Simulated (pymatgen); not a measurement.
# Replacing Zn by Ni in ZnCu₃H₆Cl₂O₆: what the powder lines tell

Herbertsmithite (ZnCu₃H₆Cl₂O₆), trigonal, space group R3̄m (No. 166), with a = 6.834 Å and c = 14.075 Å. Kinematic patterns for neutrons of 2.52 Å, with 50 % of the Zn atoms replaced at random by Ni. Each pattern is scaled to its strongest line.

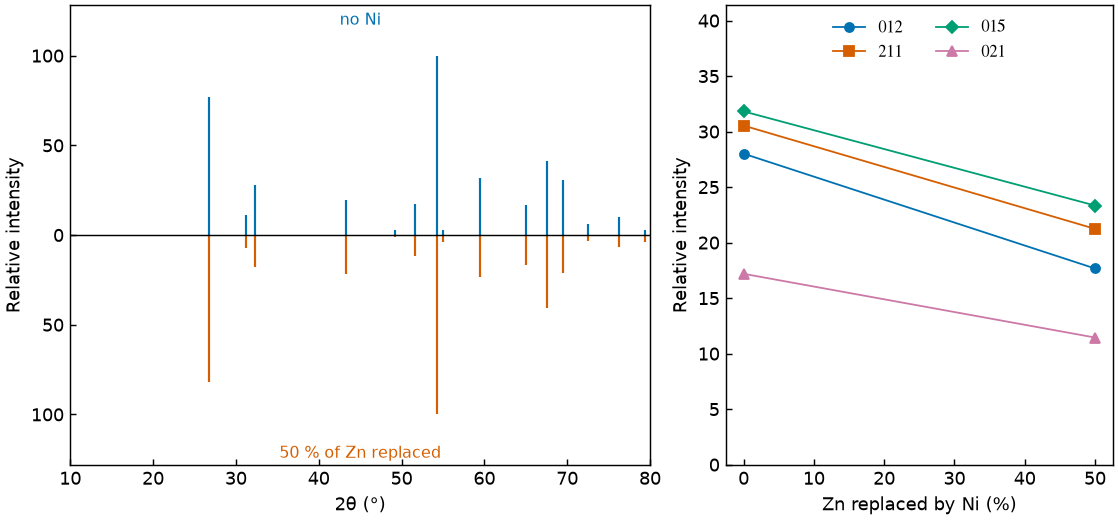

(012) at 32.30° changes most, from 28 % of the strongest line to 18 %. For neutrons Zn has a scattering length of 5.7 fm and Ni one of 10.3 fm, so the site's average goes to 8.0 fm. The cell was kept fixed, so the lines stay where they are; in a real solid solution the lattice constants would change too and shift them.

Unless a measurement is named, the values are calculated.

Wall times of the underlying runs (pymatgen, neutron powder pattern, ZnCu3H6Cl2O6): 2 runs, 1.3 s each, on 1 thread of Arm Neoverse V2, shared host.
